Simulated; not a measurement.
# BBr (triplet): PBE, BLYP, r2SCAN, B97M-V, PBE0, B3LYP over vertical spin and charge gaps, def2-QZVPP

Aim: run BBr (triplet) with these functionals over vertical spin and charge gaps, and hold them against the top wave-function level at the same points.

Program: an electronic-structure code, Gaussian basis. Level of theory: def2-QZVPP, all electrons in the functionals. These are calculated values, not measurements.

The runs, in order: PBE, BLYP, r2SCAN, B97M-V, PBE0, B3LYP, at charge 0, triplet; charge 0, singlet; charge 0, quintet; charge 1, doublet; charge 1, quartet.

10 further runs of the same task are left out: 10 set aside as unsound or not needed.

## (1) What is computed

The geometry is a PBE0/def2-TZVP stationary point (not a proven minimum). No spin-orbit coupling is included. The filled d shell of Br may be among the frozen orbitals whatever the setting's name suggests; the logs give the count.

2 atoms, charge 0, spin multiplicity 3.

Atoms are counted from 1 here; the program's logs count them from 0.

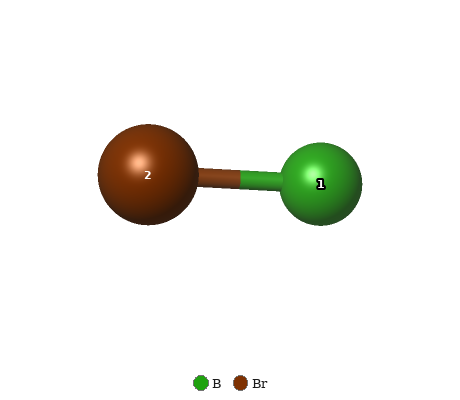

The structure; boron green, bromine brown; atoms are numbered from 1 in the order of the file.

No dispersion term is added; B97M-V holds VV10 nonlocal correlation. B3LYP takes the VWN-RPA correlation.

The geometry shown and the zero of energy belong to the point charge 0, triplet. The yardstick, RCCSD(T), and other wave-function levels (R restricted, U unrestricted, valence and pair active spaces) come from earlier runs.

## (2) PBE, charge 0, triplet

Input file in.yaml:

```yaml
crystal:
  periodic: [false, false, false]
  atoms:
    - {symbol: B, position_ang: [0.000000, 0.000000, 0.000000]}
    - {symbol: Br, position_ang: [0.000000, 0.000000, 1.853000]}
basis:
  gaussian: {orbitals: "def2-QZVPP.json"}
magnetization: {spin_polarized: true, initial_magnetization: 2}
hamiltonian: {xc: {name: PBE}}
output: {orbitals: {seedname: orbitals}}
```

The run is started by

```
dft run in.yaml --threads 1 --pin off --events-out ev --progress --plain --max-ram 2393MiB
```

The log of the run, shortened:

```text
Functional definition: PBE
  name "PBE"
  cite "Perdew, Burke & Ernzerhof, Phys. Rev. Lett. 77, 3865 (1996) doi:10.1103/PhysRevLett.77.3865"
  parent pbe
[...]
666 factors; their error is unknown
[...]
mean field -70708.48875367 eV, -2598.4890337621 hartree, gradient 5.0e-5 eV, S^2 2.007069; 1 other end points of the search recorded, 0 dependent functions left out
reference -70708.48878830 eV, -2598.4890350349 hartree; 21, 19 occupied and 125, 127 virtual orbitals, 666 factors
Total energy: -70708.48878830 eV, -2598.4890350349 hartree
```

Wall time 4.8 s (1 thread of Arm Neoverse V1, shared host).

From the report: ⟨S²⟩ of the determinant 2.007 (pure triplet: 2.00).

## (3) PBE, charge 0, singlet

Edit in.yaml of step 2 so:

```diff
@@ -7,3 +7,3 @@
   gaussian: {orbitals: "def2-QZVPP.json"}
-magnetization: {spin_polarized: true, initial_magnetization: 2}
+magnetization: {spin_polarized: true, initial_magnetization: 0}
 hamiltonian: {xc: {name: PBE}}
```

Same command.

The log of the run, shortened:

```text
Functional definition: PBE
  name "PBE"
  cite "Perdew, Burke & Ernzerhof, Phys. Rev. Lett. 77, 3865 (1996) doi:10.1103/PhysRevLett.77.3865"
  parent pbe
[...]
666 factors; their error is unknown
[...]
mean field -70710.50332853 eV, -2598.5630680227 hartree, gradient 2.0e-5 eV, S^2 0.000000; 1 other end points of the search recorded, 0 dependent functions left out
reference -70710.50335540 eV, -2598.5630690103 hartree; 20, 20 occupied and 126, 126 virtual orbitals, 666 factors
Total energy: -70710.50335540 eV, -2598.5630690103 hartree
```

Run time: 3.4 s. Hardware: 1 thread of Arm Neoverse V1, shared host.

From the report: ⟨S²⟩ of the determinant 0.000 (pure singlet: 0.00).

From charge 0, triplet: -46.5 kcal/mol.

## (4) PBE, charge 0, quintet

Edit in.yaml of step 3 so:

```diff
@@ -7,3 +7,3 @@
   gaussian: {orbitals: "def2-QZVPP.json"}
-magnetization: {spin_polarized: true, initial_magnetization: 0}
+magnetization: {spin_polarized: true, initial_magnetization: 4}
 hamiltonian: {xc: {name: PBE}}
```

Same command.

The log of the run, shortened:

```text
Functional definition: PBE
  name "PBE"
  cite "Perdew, Burke & Ernzerhof, Phys. Rev. Lett. 77, 3865 (1996) doi:10.1103/PhysRevLett.77.3865"
  parent pbe
[...]
666 factors; their error is unknown
[...]
mean field -70703.37918480 eV, -2598.3012605697 hartree, gradient 1.6e-5 eV, S^2 6.003663; 2 other end points of the search recorded, 0 dependent functions left out
reference -70703.37921983 eV, -2598.3012618569 hartree; 22, 18 occupied and 124, 128 virtual orbitals, 666 factors
Total energy: -70703.37921983 eV, -2598.3012618569 hartree
```

Wall time 4.8 s (1 thread of Arm Neoverse V1, shared host).

From the report: ⟨S²⟩ of the determinant 6.004 (pure quintet: 6.00).

From charge 0, triplet: +117.8 kcal/mol.

## (5) PBE, charge 1, doublet

Edit in.yaml of step 4 so:

```diff
@@ -7,3 +7,4 @@
   gaussian: {orbitals: "def2-QZVPP.json"}
-magnetization: {spin_polarized: true, initial_magnetization: 4}
+total_charge: 1
+magnetization: {spin_polarized: true, initial_magnetization: 1}
 hamiltonian: {xc: {name: PBE}}
```

Same command.

The log of the run, shortened:

```text
Functional definition: PBE
  name "PBE"
  cite "Perdew, Burke & Ernzerhof, Phys. Rev. Lett. 77, 3865 (1996) doi:10.1103/PhysRevLett.77.3865"
  parent pbe
[...]
666 factors; their error is unknown
[...]
mean field -70701.00111605 eV, -2598.2138681550 hartree, gradient 1.5e-5 eV, S^2 0.762065; 0 other end points of the search recorded, 0 dependent functions left out
reference -70701.00114943 eV, -2598.2138693816 hartree; 20, 19 occupied and 126, 127 virtual orbitals, 666 factors
Total energy: -70701.00114943 eV, -2598.2138693816 hartree
```

Wall time 3 s (1 thread of Arm Neoverse V1, shared host).

From the report: ⟨S²⟩ of the determinant 0.762 (pure doublet: 0.75).

From charge 0, triplet: +172.7 kcal/mol.

## (6) PBE, charge 1, quartet

Edit in.yaml of step 5 so:

```diff
@@ -8,3 +8,3 @@
 total_charge: 1
-magnetization: {spin_polarized: true, initial_magnetization: 1}
+magnetization: {spin_polarized: true, initial_magnetization: 3}
 hamiltonian: {xc: {name: PBE}}
```

Same command.

The log of the run, shortened:

```text
Functional definition: PBE
  name "PBE"
  cite "Perdew, Burke & Ernzerhof, Phys. Rev. Lett. 77, 3865 (1996) doi:10.1103/PhysRevLett.77.3865"
  parent pbe
[...]
666 factors; their error is unknown
[...]
mean field -70696.49029309 eV, -2598.0480984688 hartree, gradient 3.1e-5 eV, S^2 3.754740; 7 other end points of the search recorded, 0 dependent functions left out
reference -70696.49033342 eV, -2598.0480999510 hartree; 21, 18 occupied and 125, 128 virtual orbitals, 666 factors
Total energy: -70696.49033342 eV, -2598.0480999510 hartree
```

Run time: 15 s. Hardware: 1 thread of Arm Neoverse V1, shared host.

From the report: ⟨S²⟩ of the determinant 3.755 (pure quartet: 3.75).

From charge 0, triplet: +276.7 kcal/mol.

## (7) BLYP, charge 0, triplet

Input file in.yaml:

```yaml
crystal:
  periodic: [false, false, false]
  atoms:
    - {symbol: B, position_ang: [0.000000, 0.000000, 0.000000]}
    - {symbol: Br, position_ang: [0.000000, 0.000000, 1.853000]}
basis:
  gaussian: {orbitals: "def2-QZVPP.json"}
magnetization: {spin_polarized: true, initial_magnetization: 2}
hamiltonian: {xc: {name: BLYP}}
```

Launched as before.

The log of the run, shortened:

```text
Functional definition: BLYP
  name "BLYP"
  cite "Becke, Phys. Rev. A 38, 3098 (1988) doi:10.1103/PhysRevA.38.3098"
  cite "Lee, Yang & Parr, Phys. Rev. B 37, 785 (1988) doi:10.1103/PhysRevB.37.785"
[...]
666 factors; their error is unknown
[...]
mean field -70720.54181645 eV, -2598.9319756494 hartree, gradient 3.3e-5 eV, S^2 2.004122; 1 other end points of the search recorded, 0 dependent functions left out
reference -70720.54205903 eV, -2598.9319845642 hartree; 21, 19 occupied and 125, 127 virtual orbitals, 666 factors
Total energy: -70720.54205903 eV, -2598.9319845642 hartree
```

Run time: 5.5 s. Hardware: 1 thread of Arm Neoverse V1, shared host.

From the report: ⟨S²⟩ of the determinant 2.004 (pure triplet: 2.00).

## (8) BLYP, charge 0, singlet

Edit in.yaml of step 7 so:

```diff
@@ -7,3 +7,3 @@
   gaussian: {orbitals: "def2-QZVPP.json"}
-magnetization: {spin_polarized: true, initial_magnetization: 2}
+magnetization: {spin_polarized: true, initial_magnetization: 0}
 hamiltonian: {xc: {name: BLYP}}
```

Same command.

The log of the run, shortened:

```text
Functional definition: BLYP
  name "BLYP"
  cite "Becke, Phys. Rev. A 38, 3098 (1988) doi:10.1103/PhysRevA.38.3098"
  cite "Lee, Yang & Parr, Phys. Rev. B 37, 785 (1988) doi:10.1103/PhysRevB.37.785"
[...]
666 factors; their error is unknown
[...]
mean field -70722.73284413 eV, -2599.0124944317 hartree, gradient 2.6e-5 eV, S^2 0.000000; 1 other end points of the search recorded, 0 dependent functions left out
reference -70722.73307505 eV, -2599.0125029177 hartree; 20, 20 occupied and 126, 126 virtual orbitals, 666 factors
Total energy: -70722.73307505 eV, -2599.0125029177 hartree
```

Wall time 4.2 s (1 thread of Arm Neoverse V1, shared host).

From the report: ⟨S²⟩ of the determinant 0.000 (pure singlet: 0.00).

From charge 0, triplet: -50.5 kcal/mol.

## (9) BLYP, charge 0, quintet

Edit in.yaml of step 8 so:

```diff
@@ -7,3 +7,3 @@
   gaussian: {orbitals: "def2-QZVPP.json"}
-magnetization: {spin_polarized: true, initial_magnetization: 0}
+magnetization: {spin_polarized: true, initial_magnetization: 4}
 hamiltonian: {xc: {name: BLYP}}
```

Launched as before.

The log of the run, shortened:

```text
Functional definition: BLYP
  name "BLYP"
  cite "Becke, Phys. Rev. A 38, 3098 (1988) doi:10.1103/PhysRevA.38.3098"
  cite "Lee, Yang & Parr, Phys. Rev. B 37, 785 (1988) doi:10.1103/PhysRevB.37.785"
[...]
666 factors; their error is unknown
[...]
mean field -70715.20181364 eV, -2598.7357341660 hartree, gradient 4.5e-5 eV, S^2 6.002829; 2 other end points of the search recorded, 0 dependent functions left out
reference -70715.20204865 eV, -2598.7357428023 hartree; 22, 18 occupied and 124, 128 virtual orbitals, 666 factors
Total energy: -70715.20204865 eV, -2598.7357428023 hartree
```

Run time: 4.9 s. Hardware: 1 thread of Arm Neoverse V1, shared host.

From the report: ⟨S²⟩ of the determinant 6.003 (pure quintet: 6.00).

From charge 0, triplet: +123.1 kcal/mol.

## (10) BLYP, charge 1, doublet

Edit in.yaml of step 9 so:

```diff
@@ -7,3 +7,4 @@
   gaussian: {orbitals: "def2-QZVPP.json"}
-magnetization: {spin_polarized: true, initial_magnetization: 4}
+total_charge: 1
+magnetization: {spin_polarized: true, initial_magnetization: 1}
 hamiltonian: {xc: {name: BLYP}}
```

The command is unchanged.

The log of the run, shortened:

```text
Functional definition: BLYP
  name "BLYP"
  cite "Becke, Phys. Rev. A 38, 3098 (1988) doi:10.1103/PhysRevA.38.3098"
  cite "Lee, Yang & Parr, Phys. Rev. B 37, 785 (1988) doi:10.1103/PhysRevB.37.785"
[...]
666 factors; their error is unknown
[...]
mean field -70713.27421679 eV, -2598.6648962883 hartree, gradient 3.4e-5 eV, S^2 0.757468; 0 other end points of the search recorded, 0 dependent functions left out
reference -70713.27446398 eV, -2598.6649053725 hartree; 20, 19 occupied and 126, 127 virtual orbitals, 666 factors
Total energy: -70713.27446398 eV, -2598.6649053725 hartree
```

Wall time 3.8 s (1 thread of Arm Neoverse V1, shared host).

From the report: ⟨S²⟩ of the determinant 0.757 (pure doublet: 0.75).

From charge 0, triplet: +167.6 kcal/mol.

## (11) BLYP, charge 1, quartet

Edit in.yaml of step 10 so:

```diff
@@ -8,3 +8,3 @@
 total_charge: 1
-magnetization: {spin_polarized: true, initial_magnetization: 1}
+magnetization: {spin_polarized: true, initial_magnetization: 3}
 hamiltonian: {xc: {name: BLYP}}
```

Same command.

The log of the run, shortened:

```text
Functional definition: BLYP
  name "BLYP"
  cite "Becke, Phys. Rev. A 38, 3098 (1988) doi:10.1103/PhysRevA.38.3098"
  cite "Lee, Yang & Parr, Phys. Rev. B 37, 785 (1988) doi:10.1103/PhysRevB.37.785"
[...]
666 factors; their error is unknown
[...]
mean field -70708.64654389 eV, -2598.4948324461 hartree, gradient 3.3e-6 eV, S^2 3.753030; 7 other end points of the search recorded, 0 dependent functions left out
reference -70708.64680436 eV, -2598.4948420179 hartree; 21, 18 occupied and 125, 128 virtual orbitals, 666 factors
Total energy: -70708.64680436 eV, -2598.4948420179 hartree
```

It took 13 s on 1 thread of Arm Neoverse V1, shared host.

From the report: ⟨S²⟩ of the determinant 3.753 (pure quartet: 3.75).

From charge 0, triplet: +274.3 kcal/mol.

## (12) r2SCAN, charge 0, triplet

Input file in.yaml:

```yaml
crystal:
  periodic: [false, false, false]
  atoms:
    - {symbol: B, position_ang: [0.000000, 0.000000, 0.000000]}
    - {symbol: Br, position_ang: [0.000000, 0.000000, 1.853000]}
basis:
  gaussian: {orbitals: "def2-QZVPP.json"}
magnetization: {spin_polarized: true, initial_magnetization: 2}
hamiltonian: {xc: {name: r2SCAN}}
```

Same command.

The log of the run, shortened:

```text
Functional definition: r2SCAN
  name "r2SCAN"
  cite "Furness, Kaplan, Ning, Perdew & Sun, J. Phys. Chem. Lett. 11, 8208 (2020) doi:10.1021/acs.jpclett.0c02405"
  cite "Furness, Kaplan, Ning, Perdew & Sun, J. Phys. Chem. Lett. 11, 9248 (2020) doi:10.1021/acs.jpclett.0c03077"
  parent r2scan
[...]
666 factors; their error is unknown
[...]
mean field -70719.35951811 eV, -2598.8885269870 hartree, gradient 1.3e-5 eV, S^2 2.008169; 3 other end points of the search recorded, 0 dependent functions left out
reference -70719.35953261 eV, -2598.8885275198 hartree; 21, 19 occupied and 125, 127 virtual orbitals, 666 factors
Total energy: -70719.35953261 eV, -2598.8885275198 hartree
```

Wall time 11 s (1 thread of Arm Neoverse V1, shared host).

From the report: ⟨S²⟩ of the determinant 2.008 (pure triplet: 2.00).

## (13) r2SCAN, charge 0, singlet

Edit in.yaml of step 12 so:

```diff
@@ -7,3 +7,3 @@
   gaussian: {orbitals: "def2-QZVPP.json"}
-magnetization: {spin_polarized: true, initial_magnetization: 2}
+magnetization: {spin_polarized: true, initial_magnetization: 0}
 hamiltonian: {xc: {name: r2SCAN}}
```

Same command.

The log of the run, shortened:

```text
Functional definition: r2SCAN
  name "r2SCAN"
  cite "Furness, Kaplan, Ning, Perdew & Sun, J. Phys. Chem. Lett. 11, 8208 (2020) doi:10.1021/acs.jpclett.0c02405"
  cite "Furness, Kaplan, Ning, Perdew & Sun, J. Phys. Chem. Lett. 11, 9248 (2020) doi:10.1021/acs.jpclett.0c03077"
  parent r2scan
[...]
666 factors; their error is unknown
[...]
mean field -70721.09410256 eV, -2598.9522717898 hartree, gradient 7.2e-6 eV, S^2 0.000000; 1 other end points of the search recorded, 0 dependent functions left out
reference -70721.09411360 eV, -2598.9522721955 hartree; 20, 20 occupied and 126, 126 virtual orbitals, 666 factors
Total energy: -70721.09411360 eV, -2598.9522721955 hartree
```

Wall time 18 s (1 thread of Arm Neoverse V1, shared host); peak memory 0.27 GiB.

From the report: ⟨S²⟩ of the determinant 0.000 (pure singlet: 0.00).

From charge 0, triplet: -40.0 kcal/mol.

## (14) r2SCAN, charge 0, quintet

Edit in.yaml of step 13 so:

```diff
@@ -7,3 +7,3 @@
   gaussian: {orbitals: "def2-QZVPP.json"}
-magnetization: {spin_polarized: true, initial_magnetization: 0}
+magnetization: {spin_polarized: true, initial_magnetization: 4}
 hamiltonian: {xc: {name: r2SCAN}}
```

The command is unchanged.

The log of the run, shortened:

```text
Functional definition: r2SCAN
  name "r2SCAN"
  cite "Furness, Kaplan, Ning, Perdew & Sun, J. Phys. Chem. Lett. 11, 8208 (2020) doi:10.1021/acs.jpclett.0c02405"
  cite "Furness, Kaplan, Ning, Perdew & Sun, J. Phys. Chem. Lett. 11, 9248 (2020) doi:10.1021/acs.jpclett.0c03077"
  parent r2scan
[...]
666 factors; their error is unknown
[...]
mean field -70714.33970583 eV, -2598.7040522884 hartree, gradient 1.3e-5 eV, S^2 6.007111; 3 other end points of the search recorded, 0 dependent functions left out
reference -70714.33972084 eV, -2598.7040528398 hartree; 22, 18 occupied and 124, 128 virtual orbitals, 666 factors
Total energy: -70714.33972084 eV, -2598.7040528398 hartree
```

Run time: 12 s. Hardware: 1 thread of Arm Neoverse V1, shared host.

From the report: ⟨S²⟩ of the determinant 6.007 (pure quintet: 6.00).

From charge 0, triplet: +115.8 kcal/mol.

## (15) r2SCAN, charge 1, doublet

Edit in.yaml of step 14 so:

```diff
@@ -7,3 +7,4 @@
   gaussian: {orbitals: "def2-QZVPP.json"}
-magnetization: {spin_polarized: true, initial_magnetization: 4}
+total_charge: 1
+magnetization: {spin_polarized: true, initial_magnetization: 1}
 hamiltonian: {xc: {name: r2SCAN}}
```

The command is unchanged.

The log of the run, shortened:

```text
Functional definition: r2SCAN
  name "r2SCAN"
  cite "Furness, Kaplan, Ning, Perdew & Sun, J. Phys. Chem. Lett. 11, 8208 (2020) doi:10.1021/acs.jpclett.0c02405"
  cite "Furness, Kaplan, Ning, Perdew & Sun, J. Phys. Chem. Lett. 11, 9248 (2020) doi:10.1021/acs.jpclett.0c03077"
  parent r2scan
[...]
666 factors; their error is unknown
[...]
mean field -70711.68615211 eV, -2598.6065359878 hartree, gradient 5.5e-5 eV, S^2 0.766634; 0 other end points of the search recorded, 0 dependent functions left out
reference -70711.68616390 eV, -2598.6065364209 hartree; 20, 19 occupied and 126, 127 virtual orbitals, 666 factors
Total energy: -70711.68616390 eV, -2598.6065364209 hartree
```

Wall time 7 s (1 thread of Arm Neoverse V1, shared host).

From the report: ⟨S²⟩ of the determinant 0.767 (pure doublet: 0.75).

From charge 0, triplet: +177.0 kcal/mol.

## (16) r2SCAN, charge 1, quartet

Edit in.yaml of step 15 so:

```diff
@@ -8,3 +8,3 @@
 total_charge: 1
-magnetization: {spin_polarized: true, initial_magnetization: 1}
+magnetization: {spin_polarized: true, initial_magnetization: 3}
 hamiltonian: {xc: {name: r2SCAN}}
```

Launched as before.

The log of the run, shortened:

```text
Functional definition: r2SCAN
  name "r2SCAN"
  cite "Furness, Kaplan, Ning, Perdew & Sun, J. Phys. Chem. Lett. 11, 8208 (2020) doi:10.1021/acs.jpclett.0c02405"
  cite "Furness, Kaplan, Ning, Perdew & Sun, J. Phys. Chem. Lett. 11, 9248 (2020) doi:10.1021/acs.jpclett.0c03077"
  parent r2scan
[...]
666 factors; their error is unknown
[...]
mean field -70707.36741360 eV, -2598.4478252750 hartree, gradient 2.1e-5 eV, S^2 3.757466; 7 other end points of the search recorded, 0 dependent functions left out
reference -70707.36742786 eV, -2598.4478257990 hartree; 21, 18 occupied and 125, 128 virtual orbitals, 666 factors
Total energy: -70707.36742786 eV, -2598.4478257990 hartree
```

Run time: 41 s. Hardware: 1 thread of Arm Neoverse V1, shared host; peak memory 0.27 GiB.

From the report: ⟨S²⟩ of the determinant 3.757 (pure quartet: 3.75).

From charge 0, triplet: +276.5 kcal/mol.

## (17) B97M-V, charge 0, triplet

Input file in.yaml:

```yaml
crystal:
  periodic: [false, false, false]
  atoms:
    - {symbol: B, position_ang: [0.000000, 0.000000, 0.000000]}
    - {symbol: Br, position_ang: [0.000000, 0.000000, 1.853000]}
basis:
  gaussian: {orbitals: "def2-QZVPP.json"}
magnetization: {spin_polarized: true, initial_magnetization: 2}
hamiltonian: {xc: {name: B97M-V}}
```

Same command.

The log of the run, shortened:

```text
Functional definition: B97M-V
  name "B97M-V"
  cite "Mardirossian & Head-Gordon, J. Chem. Phys. 142, 074111 (2015) doi:10.1063/1.4907719"
  cite "Becke, J. Chem. Phys. 107, 8554 (1997) doi:10.1063/1.475007"
  cite "Vydrov & Van Voorhis, J. Chem. Phys. 133, 244103 (2010) doi:10.1063/1.3521275"
  # Of w^i u^j: cxij and so on, Table III.
[...]
  gx(w, u) = cx00 + cx01*u + cx02*u^2 + (cx10 + cx11*u)*w
[...]
  gos(w, u) = cos00 + cos01*u + cos03*u^3 + cos10*w + cos32*w^3*u^2
[...]
      + integral(e_c_pw_mod_opposite_spin*gos(b97_w_opposite, b97_u_opposite)) + vv10(b, c)
666 factors; their error is unknown
[...]
mean field -70707.57448622 eV, -2598.4554350534 hartree, gradient 2.5e-5 eV, S^2 2.009749; 1 other end points of the search recorded, 0 dependent functions left out
reference -70707.57453631 eV, -2598.4554368938 hartree; 21, 19 occupied and 125, 127 virtual orbitals, 666 factors
Total energy: -70707.57453631 eV, -2598.4554368938 hartree
```

It took 18 s on 1 thread of Arm Neoverse V1, shared host; peak memory 0.28 GiB.

From the report: ⟨S²⟩ of the determinant 2.010 (pure triplet: 2.00).

## (18) B97M-V, charge 0, singlet

Edit in.yaml of step 17 so:

```diff
@@ -7,3 +7,3 @@
   gaussian: {orbitals: "def2-QZVPP.json"}
-magnetization: {spin_polarized: true, initial_magnetization: 2}
+magnetization: {spin_polarized: true, initial_magnetization: 0}
 hamiltonian: {xc: {name: B97M-V}}
```

Launched as before.

The log of the run, shortened:

```text
Functional definition: B97M-V
  name "B97M-V"
  cite "Mardirossian & Head-Gordon, J. Chem. Phys. 142, 074111 (2015) doi:10.1063/1.4907719"
  cite "Becke, J. Chem. Phys. 107, 8554 (1997) doi:10.1063/1.475007"
  cite "Vydrov & Van Voorhis, J. Chem. Phys. 133, 244103 (2010) doi:10.1063/1.3521275"
  # Of w^i u^j: cxij and so on, Table III.
[...]
  gx(w, u) = cx00 + cx01*u + cx02*u^2 + (cx10 + cx11*u)*w
[...]
  gos(w, u) = cos00 + cos01*u + cos03*u^3 + cos10*w + cos32*w^3*u^2
[...]
      + integral(e_c_pw_mod_opposite_spin*gos(b97_w_opposite, b97_u_opposite)) + vv10(b, c)
666 factors; their error is unknown
[...]
mean field -70709.78801503 eV, -2598.5367807365 hartree, gradient 3.0e-5 eV, S^2 0.000000; 1 other end points of the search recorded, 0 dependent functions left out
reference -70709.78805613 eV, -2598.5367822471 hartree; 20, 20 occupied and 126, 126 virtual orbitals, 666 factors
Total energy: -70709.78805613 eV, -2598.5367822471 hartree
```

Wall time 11 s (1 thread of Arm Neoverse V1, shared host).

From the report: ⟨S²⟩ of the determinant 0.000 (pure singlet: 0.00).

From charge 0, triplet: -51.0 kcal/mol.

(Part 1 of 2 ends here.)
